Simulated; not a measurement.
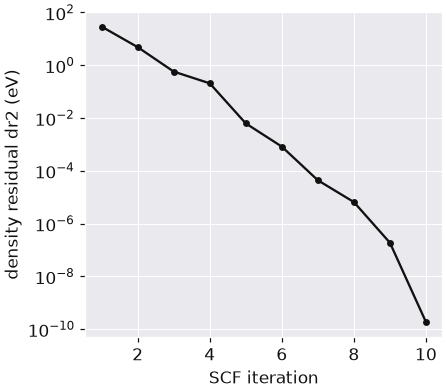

The plot shows the SCF iterations of a calculation: density residual dr2.

TlF (2 atoms in the cell), run with an electronic-structure code.

```
crystal:
  lattice:
    - [0.0, 2.8407577808, 2.8445320564]
    - [2.8328127302, 0.0, 2.8445320564]
    - [2.8328127302, 2.8407577808, 0.0]
  atoms:
    - { symbol: Tl, position: [0.0, 0.0, 0.0] }
    - { symbol: F, position: [0.5, 0.5, 0.5] }
basis:
  ecutwfc: 420
  ecutrho_ratio: 4
kpoints:
  mp_grid: { grid: [8, 7, 9] }
hamiltonian:
  xc: pbe
scf:
  occupations: { method: gaussian, width: 0.05 }
  max_iter: 80
output:
  forces: true
  stress: true
magnetization:
  noncollinear: true
  spin_orbit: true
```

Launched with:
```bash
dft run input.yaml --threads 4 --pin off --max-ram 7168MiB --backend cpu --events-out ev --progress --plain --runs-dir out
```

Was self-consistency reached?

Answer. The run converged; it took 10 iterations. The residual falls at every step.

Read the residual at the first and at the last step drawn.

Answer. It starts near 30 and ends near 2 × 10⁻¹⁰ eV.

Is anything amiss with this input?

Answer. The input holds an odd setting (a mesh that breaks the symmetry). The SCF closed; whether the result suffers can't be told from this run alone.

The run behind this (2 atoms in its input) needed 14 s on 4 threads of Arm Neoverse V1, with a peak memory of 0.75 GiB. The host was shared, so the time is rough. The program was a development build.
